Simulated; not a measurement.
# SnO2 (P4_2/mnm):Br_O, thermodynamic levels from a 72-atom cell

Aim: at which Fermi levels does Br_O in SnO2 (P4_2/mnm) change its charge? The model is a cell of 72 host atoms with 1 O taken out and 1 Br put in.

Main program and level: unnamed code; place-levels on r2SCAN runs: charge-transition levels and formation energies with image-charge correction and potential alignment at the atomic sites; PAW set soft_1.

The experiments to compare with:

For SnO2, rutile (bulk crystal), “Study on the Photocatalytic Properties of Flower-Shaped SnO2” (2022, pmc:9565917) quotes earlier work: band gap (experimental gap quoted from earlier work) 3.6 eV [literature value quoted in passing in the paper's theory part; sample, method and …].

In doubt: warnings of the run leave room for a lower electronic state (in some of the runs), so energies may not be the lowest and differences between runs may mislead.

## 1. Starting point

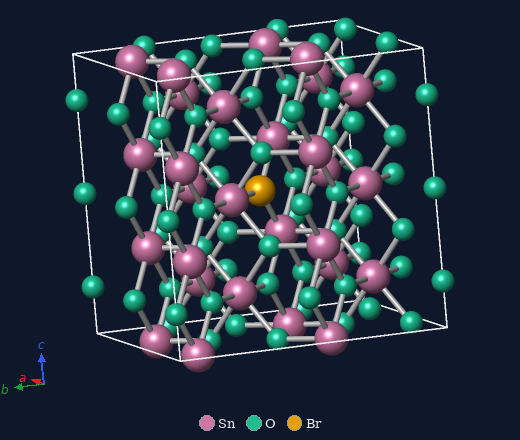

The starting structure, seen from a free direction (tin pink, oxygen teal, bromine orange). Bonds to atoms that aren't drawn are left out. Some periodic images of atoms are drawn too.

The cell holds 72 atoms: 24 Sn, 47 O and 1 Br. Its edges and angles: a = 9.516 Å, b = 9.516 Å, c = 9.602 Å, α = 90.0°, β = 90.0°, γ = 90.0°. It derives from SnO2 (space group P4_2/mnm). Nearest the centre at fractional (0.403, 0.597, 0.500): Br28 at 0.00 Å, Sn25 at 2.06 Å, Sn62 at 2.07 Å, Sn68 at 2.07 Å, O45 at 2.61 Å, O65 at 2.92 Å, O71 at 2.92 Å, O30 at 2.92 Å.

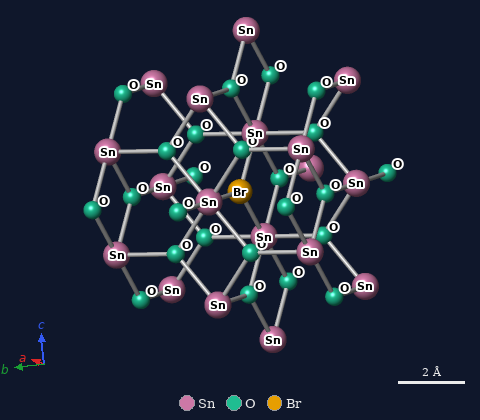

The atoms within 5 Å of the centre.

Coordinates:

```xyz
72
Lattice="9.5155 0.0000 0.0000 0.0000 9.5155 0.0000 0.0000 0.0000 9.6020" Properties=species:S:1:pos:R:3 pbc="T T T"
Sn    2.3789    2.3789    1.6003
Sn    0.0000    0.0000    0.0000
O     0.9233    3.8345    1.6003
O     3.8345    0.9233    1.6003
O     1.4556    1.4556    0.0000
O     3.3022    3.3022    0.0000
Sn    2.3789    2.3789    4.8010
Sn    0.0000    0.0000    3.2007
O     0.9233    3.8345    4.8010
O     3.8345    0.9233    4.8010
O     1.4556    1.4556    3.2007
O     3.3022    3.3022    3.2007
Sn    2.3789    2.3789    8.0017
Sn    0.0000    0.0000    6.4014
O     0.9233    3.8345    8.0017
O     3.8345    0.9233    8.0017
O     1.4556    1.4556    6.4014
O     3.3022    3.3022    6.4014
Sn    2.3789    7.1366    1.6003
Sn    0.0000    4.7578    0.0000
O     0.9233    8.5922    1.6003
O     3.8345    5.6810    1.6003
O     1.4556    6.2134    0.0000
O     3.3022    8.0599    0.0000
Sn    2.3789    7.1366    4.8010
Sn    0.0000    4.7578    3.2007
O     0.9233    8.5922    4.8010
Br    3.8345    5.6810    4.8010
O     1.4556    6.2134    3.2007
O     3.3022    8.0599    3.2007
Sn    2.3789    7.1366    8.0017
Sn    0.0000    4.7578    6.4014
O     0.9233    8.5922    8.0017
O     3.8345    5.6810    8.0017
O     1.4556    6.2134    6.4014
O     3.3022    8.0599    6.4014
Sn    7.1366    2.3789    1.6003
Sn    4.7578    0.0000    0.0000
O     5.6810    3.8345    1.6003
O     8.5922    0.9233    1.6003
O     6.2134    1.4556    0.0000
O     8.0599    3.3022    0.0000
Sn    7.1366    2.3789    4.8010
Sn    4.7578    0.0000    3.2007
O     5.6810    3.8345    4.8010
O     8.5922    0.9233    4.8010
O     6.2134    1.4556    3.2007
O     8.0599    3.3022    3.2007
Sn    7.1366    2.3789    8.0017
Sn    4.7578    0.0000    6.4014
O     5.6810    3.8345    8.0017
O     8.5922    0.9233    8.0017
O     6.2134    1.4556    6.4014
O     8.0599    3.3022    6.4014
Sn    7.1366    7.1366    1.6003
Sn    4.7578    4.7578    0.0000
O     5.6810    8.5922    1.6003
O     8.5922    5.6810    1.6003
O     6.2134    6.2134    0.0000
O     8.0599    8.0599    0.0000
Sn    7.1366    7.1366    4.8010
Sn    4.7578    4.7578    3.2007
O     5.6810    8.5922    4.8010
O     8.5922    5.6810    4.8010
O     6.2134    6.2134    3.2007
O     8.0599    8.0599    3.2007
Sn    7.1366    7.1366    8.0017
Sn    4.7578    4.7578    6.4014
O     5.6810    8.5922    8.0017
O     8.5922    5.6810    8.0017
O     6.2134    6.2134    6.4014
O     8.0599    8.0599    6.4014
```

Known beforehand: the electronic dielectric constant, (4.60, 4.60, 4.91), and the static one, (13.48, 13.48, 10.42), from a response run on this crystal (DFPT, PBEsol) at that run's own cell.

The cell's shortest repeat is 9.5 Å.

## 2. The runs of each charge state

Levels follow from differences of total energies between charge states, each relaxed by itself.

Random displacements of about 0.05 Å break the site symmetry at the start, so that the relaxation can reach a distorted minimum if there is one. Forces are taken at one point at (¼, ¼, ¼). The cell holds 1 electron more than the neutral one, with a uniform background that keeps it neutral on the whole.

The sampling was tested on the host first: at the k-points planned (1x1x1 shifted 0.25 0.25 0.25) its energy lies 0.000 eV an atom from the dense-mesh value, under the bound of 0.02 eV set for this test; that bounds the host's error, not the defect's.

One of the inputs; charge, spin and start change from state to state.

qm1.relax/input.yaml

```yaml
crystal:
  lattice:
    - [4.75775154, 0.0, 0.0]
    - [0.0, 4.75775154, 0.0]
    - [0.0, 0.0, 3.20068146]
  atoms:
    - { symbol: Sn, position: [0.5, 0.5, 0.5] }
    - { symbol: Sn, position: [0.0, 0.0, 0.0] }
    - { symbol: O, position: [0.19405723, 0.80594277, 0.5] }
    - { symbol: O, position: [0.80594277, 0.19405723, 0.5] }
    - { symbol: O, position: [0.30594277, 0.30594277, 0.0] }
    - { symbol: O, position: [0.69405723, 0.69405723, 0.0] }
  supercell: [2, 2, 3]
  defects: [{ substitution: { at: 27, symbol: Br } }]
total_charge: -1
basis:
  ecutwfc: 500
  xc_grid: 2
hamiltonian:
  xc: r2scan
  pseudopotentials: { kind: paw, paw: { folder: soft_1 } }
kpoints:
  mp_grid: { grid: [1, 1, 1], shift: [0.25, 0.25, 0.25] }
scf:
  occupations: { method: fixed }
  max_iter: 80
output:
  forces: true
  charged_corrections: { epsilon: [4.6, 4.6, 4.91], static_epsilon: [13.48, 13.48, 10.42] }
relax:
  f_tol: 0.02
  max_steps: 80
  random_displacement: { amplitude: 0.05, seed: 1745 }
checkpoint:
  write: "../qm1.relax.run"
  compress: false
  write_wavefunctions: true
  write_every: 100000
```

Command:

```console
> dft run input.yaml --threads 4 --pin off --max-ram 15073MiB --backend cpu --events-out ev --progress --plain --runs-dir out
```

The relaxed structure is kept and the sampling changed to a 2×2×2 shifted mesh.

The run of this state that the levels use, under r2SCAN:

qm1.point/input.yaml

```yaml
crystal:
  checkpoint: "../qm1.relax.run"
  host: checkpoint
total_charge: -1
basis:
  ecutwfc: 500
  xc_grid: 2
hamiltonian:
  xc: r2scan
  pseudopotentials: { kind: paw, paw: { folder: soft_1 } }
kpoints:
  mp_grid: { grid: [2, 2, 2], shift: [0.5, 0.5, 0.5] }
scf:
  occupations: { method: fermi_dirac, width: 0.01 }
  max_iter: 80
output:
  forces: true
  eigenvalues: true
  charged_corrections:
    epsilon: [4.6, 4.6, 4.91]
    static_epsilon: [13.48, 13.48, 10.42]
    defect_position: [0.402971, 0.597029, 0.5]
  eigenstates: { localisation: true }
  populations: true
  band_densities: [{ bands: [v1, v1] }, { bands: [c1, c1] }]
  write_density: true
  write_potential: true
  volumetric_format: npy
  elf: true
checkpoint:
  read: "../qm1.relax.run"
  write: "../qm1.point.run"
  compress: false
  write_wavefunctions: false
  write_every: 100000
```

Relaxations under r2SCAN at one point at (¼, ¼, ¼); times on 4 threads of Arm Neoverse V2, shared host:

```tsv
charge	moment (μB)	occupations	outcome	steps	largest displacement against the far atoms (Å)	time
−1	0	fixed	converged	7	0.43	3.2 min
0	1	fixed	converged	10	0.43	9.4 min
+1	0	fixed	converged	7	0.44	3.1 min
```

Single points under r2SCAN at a 2×2×2 shifted mesh; times on 4 threads of Arm Neoverse V2, shared host:

```tsv
charge	moment (μB)	occupations	outcome	time
−1	0	fermi-dirac	converged	2.8 min
0	1	fermi-dirac	converged	5.8 min
+1	0	fermi-dirac	converged	2.3 min
```

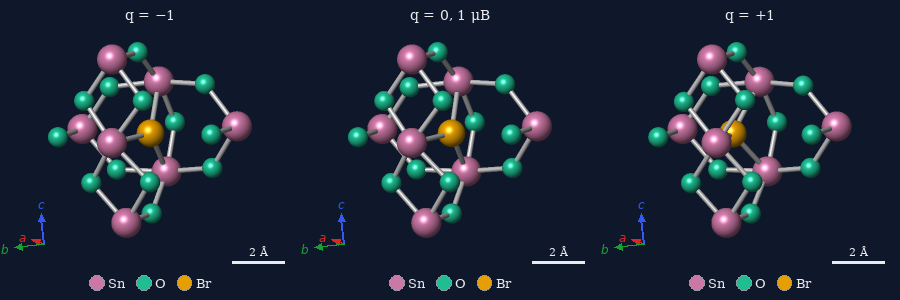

The structures near the centre after relaxation with r2SCAN, by charge.

Distances (Å) from Br28 to the nearest atoms after relaxation with r2SCAN:

```tsv
charge	moment (μB)	1.	2.	3.	4.	5.	6.
−1	0	Sn 2.42	Sn 2.49	Sn 2.49	O 2.81	O 2.83	O 2.83
0	1	Sn 2.42	Sn 2.48	Sn 2.49	O 2.81	O 2.81	O 2.82
+1	0	Sn 2.42	Sn 2.48	Sn 2.48	O 2.80	O 2.80	O 2.81
```

## 3. Placing the levels, r2SCAN

A charged cell interacts with its images and the background, and its potential has another zero than the host's. place-levels removes the first by a point-charge model, screened by the static dielectric constant since the ions have relaxed around the charge, and the second by comparing potentials at atoms far from the defect.

The host is a run of the defect-free crystal in the same cutoffs, grids and k-points, so that basis and sampling errors cancel in part in the differences. The host is run in a cell of 6 atoms on a matching mesh. Its band edges are searched through the zone by a band path, so the gap is smaller than, or equal to, that on the mesh. Chemical potentials are energies per atom of O (O2 molecule) and Br (solid Br2 (Cmce)), run with the same functional and cutoff.

levels.point.yaml

```yaml
host:
  run: host.point.run
states: [qm1.point.run, q0_M1.point.run, qp1.point.run]
geometry_from:
  qm1.point.run: qm1.relax.run
  q0_M1.point.run: q0_M1.relax.run
  qp1.point.run: qp1.relax.run
  host.point.run: host.relax.run
chemical_potentials:
  O:
    energy: -565.989614
    dataset: <sha256 of the dataset>
  Br:
    energy: -2792.869391
    dataset: "<sha256 of the dataset>"
epsilon: [4.6, 4.6, 4.91]
static_epsilon: [13.48, 13.48, 10.42]
vertical:
  - { from: qm1.point.run, to: qm1.point_neutral.run }
  - { from: qp1.point.run, to: qp1.point_neutral.run }
```

Command:

```console
> dft place-levels levels.point.yaml -- --threads 4 --pin off --max-ram 15073MiB
```

Numbers of over 12 decimals in the logs are rounded to 6 here.

Output:

```text
[... repeated set-up lines and file paths are left out, and long positions are rounded to six places ...]
(+1/0) 1.813 eV above the valence edge (+2.687 eV without the band-filling correction), in the conduction band; not on the lower envelope
(0/-1) 1.798 eV above the valence edge (+2.886 eV without the band-filling correction), in the conduction band; not on the lower envelope
(+1/-1) 1.805 eV above the valence edge (+2.787 eV without the band-filling correction), in the conduction band: charges between them are lowest nowhere
formation energy of charge +1: +3.753 eV with the Fermi level at the valence edge
formation energy of charge 0: +5.565 eV with the Fermi level at the valence edge
formation energy of charge -1: +7.363 eV with the Fermi level at the valence edge
vertical -1 to 0: no energy, since no alignment is typed
  the change from vertical[0].from (qm1.point.run) to vertical[0].to (qm1.point_neutral.run): by its potential at epsilon [4.6, 4.6, 4.91] it stands at 0.337 0.564 0.500, with an rms radius of about 6.8 Å (4.1 3.9 3.8 Å across the planes of the cell's [...]
vertical +1 to 0: no energy, since no alignment is typed
  the change from vertical[1].from (qp1.point.run) to vertical[1].to (qp1.point_neutral.run): by its potential at epsilon [4.6, 4.6, 4.91] it stands at 0.433 0.689 0.499, with an rms radius of about 6.8 Å (3.9 4.1 3.8 Å across the planes of the cell's [...]
  edges by r2scan, gap 1.795 eV; the host is sampled to repeats of 26.91 Å
  the defect's cells are sampled to repeats of 26.91 Å, like sampling
  charge +1: -174462.8774 eV with its correction of +0.399 eV, at epsilon [13.48, 13.48, 10.42], aligned at sites: +0.2269 eV, mean over 39 atomic sites at or beyond 4.76 Å from the defect at [0.4030, 0.5970, 0.5000], with +0.000000 for the charge's moments [...]
  charge 0: +0.000 eV for its dipole among its images, +0.000 omitted
  charge -1: -174439.4368 eV with its correction of -0.217 eV, at epsilon [13.48, 13.48, 10.42], aligned at sites: +0.3892 eV, mean over 39 atomic sites at or beyond 4.76 Å from the defect at [0.4030, 0.5970, 0.5000], with +0.000000 for the charge's moments [...]
  of states[2] (qp1.point.run): it parts from the run at its places by a charge that spreads by about 4.1 Å along one vector (1.6 Å or more is wide), by its potential at epsilon [4.6, 4.6, 4.91], taken for that of held ions (one typed too small widens it), [...]
  of states[1] (q0_M1.point.run): a band-filling correction moves a carrier to the host's band edge, which changes its energy by -0.874 eV; its displacements don't fall off away from the defect: farther atoms stand 0.073 Å off the host's places. [...]
  of states[0] (qm1.point.run): it parts from the run at its places by a charge that spreads by about 4.1 Å along one vector (1.6 Å or more is wide), by its potential at epsilon [4.6, 4.6, 4.91], taken for that of held ions (one typed too small widens it), [...]
  of vertical[0].from (qm1.point.run): its displacements don't fall off away from the defect: farther atoms stand 0.075 Å off the host's places. [...]
  of vertical[0].to (qm1.point_neutral.run): its displacements don't fall off away from the defect: farther atoms stand 0.075 Å off the host's places. [...]
  of vertical[1].from (qp1.point.run): its displacements don't fall off away from the defect: farther atoms stand 0.07 Å off the host's places. [...]
  of vertical[1].to (qp1.point_neutral.run): its displacements don't fall off away from the defect: farther atoms stand 0.07 Å off the host's places. [...]
```

Wall time 0.29 s (4 threads of Arm Neoverse V2, shared host).

Levels between the charges placed, in eV above the valence top:

```tsv
	gap (eV)	(+1/0)	(0/−1)
r2SCAN	1.80	1.81	1.80
```

Corrections by state:

```tsv
charge	moment (μB)	image terms and alignment (eV)	band filling (eV)	ε used	over the lowest of its charge, as the program ranks them, band filling apart (eV)
+1	0.0	0.399	-	principal values (10.42, 13.48, 13.48)	0.000
0	1.0	0.000	-0.874	-	0.000
−1	0.0	-0.217	-1.963	principal values (10.42, 13.48, 13.48)	0.000
```

The charged structures listed were also run neutral, and place-levels reads from each pair, by the potential or the spins, how wide the charge is by which they differ; that can be the carrier of either run.

```tsv
charge	rms radius (Å)	spread where it is widest against the cell (Å)	wide from (Å)	reading
+1	6.8	4.06	1.65	wide
−1	6.8	4.07	1.65	wide
```

The neutral runs of these pairs need not share the spin of the lowest neutral state, and very wide values only mean spread over the cell.

From the program's caveats on the states, each cut to its opening words:

- charge +1, −1: it parts from the run at its places by a charge that spreads by about 4.1 Å along one vector (1.6 Å or more is wide), by its potential at epsilon [4.6, 4.6, [...]
- charge +1: its displacements don't fall off away from the defect: farther atoms stand 0.07 Å off the host's places
- charge 0 (1 μB): a band-filling correction moves a carrier to the host's band edge, which changes its energy by -0.874 eV
- charge 0 (1 μB): its displacements don't fall off away from the defect: farther atoms stand 0.073 Å off the host's places
- charge 0 (1 μB): flagged: stability check not made
- charge −1: a band-filling correction moves a carrier to the host's band edge, which changes its energy by -1.963 eV
- charge −1: its displacements don't fall off away from the defect: farther atoms stand 0.075 Å off the host's places

The host's formation energy from the elements is -1.867 eV per atom; it sets how far the chemical potentials can move.

Limit set by the element alone; other compounds of these elements are not counted. Chemical potentials from the elements' reference states: O 0.00 eV, Sn -5.60 eV, Br 0.00 eV. Formation energies (O-rich), with the Fermi level at the valence top and at the conduction bottom (gap 1.80 eV):

```tsv
charge	at valence top (eV)	at conduction bottom (eV)	correction included (eV)
+1	3.75	5.55	0.40
0	5.57	5.57	-0.87
−1	7.36	5.57	-2.18
```

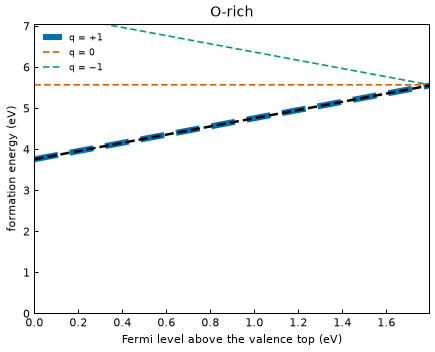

Formation energy against Fermi level; the thick line follows the lowest charge state.

Limit set by the element alone; other compounds of these elements are not counted. Chemical potentials from the elements' reference states: Sn 0.00 eV, O -2.80 eV, Br 0.00 eV. Formation energies (Sn-rich), with the Fermi level at the valence top and at the conduction bottom (gap 1.80 eV):

```tsv
charge	at valence top (eV)	at conduction bottom (eV)	correction included (eV)
+1	0.95	2.75	0.40
0	2.77	2.77	-0.87
−1	4.56	2.77	-2.18
```

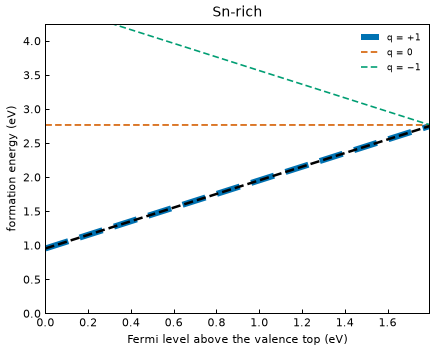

Formation energy against Fermi level; the thick line follows the lowest charge state.

## 4. Effect of the sampling

The relaxations' own energies give the levels at their sampling, for comparison.

levels.relax_mesh.yaml

```yaml
host:
  run: host.relax.run
states: [qm1.relax.run, q0_M1.relax.run, qp1.relax.run]
chemical_potentials:
  O:
    energy: -565.989614
    dataset: <sha256 of the dataset>
  Br:
    energy: -2792.869391
    dataset: "<sha256 of the dataset>"
```

Command:

```console
> dft place-levels levels.relax_mesh.yaml -- --threads 4 --pin off --max-ram 15073MiB
```

Output:

```text
[...]
formation energy of charge +1: +3.754 eV with the Fermi level at the valence edge
formation energy of charge 0: +5.567 eV with the Fermi level at the valence edge
formation energy of charge -1: +7.363 eV with the Fermi level at the valence edge
  edges by r2scan, gap 1.795 eV; the host is sampled to repeats of 13.46 Å
[... the lines on each state left out ...]
```

Wall time 0.1 s (4 threads).

Levels between neighbouring charges, in eV above the valence top:

```tsv
	gap (eV)	(+1/0)	(0/−1)
one point at (¼, ¼, ¼)	1.80	1.81	1.80
a 2×2×2 shifted mesh	1.80	1.81	1.80
```

Going from one point at (¼, ¼, ¼) to a 2×2×2 shifted mesh moves formation energies against the elements by up to 0.00 eV; band-filling terms, which differ between samplings, are in these energies.

## 5. Results

```json
{
  "gap of the host": "1.80 eV (r2SCAN)",
  "level (plus 1/0)": "1.81 eV above the valence top, past the conduction bottom, not a change between lowest states (2.69 eV above the valence top without the band-filling term)",
  "level (0/minus 1)": "1.80 eV above the valence top, at the conduction bottom, not a change between lowest states (2.89 eV above the valence top without the band-filling term)",
  "lowest of the charges placed, just above the valence top (0.02 eV)": "+1",
  "lowest of the charges placed, just below the conduction bottom (0.02 eV)": "+1",
  "lowest formation energy at mid-gap of the charges run, O-rich": "4.65 eV",
  "lowest formation energy at mid-gap of the charges run, Sn-rich": "1.85 eV"
}
```

In words: Of the charges placed (−1, 0 and +1), +1 is the lowest from 0.02 eV above the valence top to 0.02 eV below the conduction bottom, a gap of 1.80 eV. Charges above +1 were not placed, so these runs say nothing of levels that involve them. States placed: +1 at 0 μB; 0 at 1 μB; −1 at 0 μB. Other spin states or structures, where not listed, weren't placed. The program finds carriers beyond a band edge of the host and adds a band-filling term at charge −1 (-1.96 eV) and 0 (-0.87 eV); steps to such a charge show no bound level, and a defect level inside a band would be read the same way. Br is taken at its element; compounds, which aren't counted here, bound the chemical potentials and would shift these formation energies. Going from one point at (¼, ¼, ¼) to a 2×2×2 shifted mesh moves formation energies against the elements by up to 0.00 eV; band-filling terms, which differ between samplings, are in these energies. Keep in mind: r2SCAN makes the gap too small and tends to spread out bound carriers; where a gas molecule sets a chemical potential or the host's formation energy, its binding is uncorrected; spin–orbit coupling, which can matter with heavy atoms, is left out.

Calculation against experiment:

| quantity | measured | r2SCAN |
| --- | --- | --- |
| band gap (least gap of the host) (eV) | 3.6 | 1.80 (-1.80 eV) |

Measured values from pmc:9565917 (2022).

Verdict: The band gap is off by -1.80 eV. Local and semilocal functionals usually give gaps below the measured ones. Spin-orbit coupling, left out here, can change the gap with such heavy elements. Zero-point and thermal motion shift the measured gap.

[Logs are printed without paths, hosts, clocks, repeated set-up lines and the standing remarks that a program may print on its own settings, such as how far it seeks lower states.]

[Hosts, paths, dates, database ids (printed as entryN), source tags and the programs' standing remarks are cut or masked in the printed files.]

[Where a table of states has a column of steps, it counts the stored structures, which are thinned; the runs took as many ionic steps or more.]

[A defect's name tells the site on which it was built; relaxed atoms can leave that site.]

[For some hosts the program warned that the k-mesh of the response run may be too coarse for force constants and the static dielectric constant; such warnings are not shown here.]
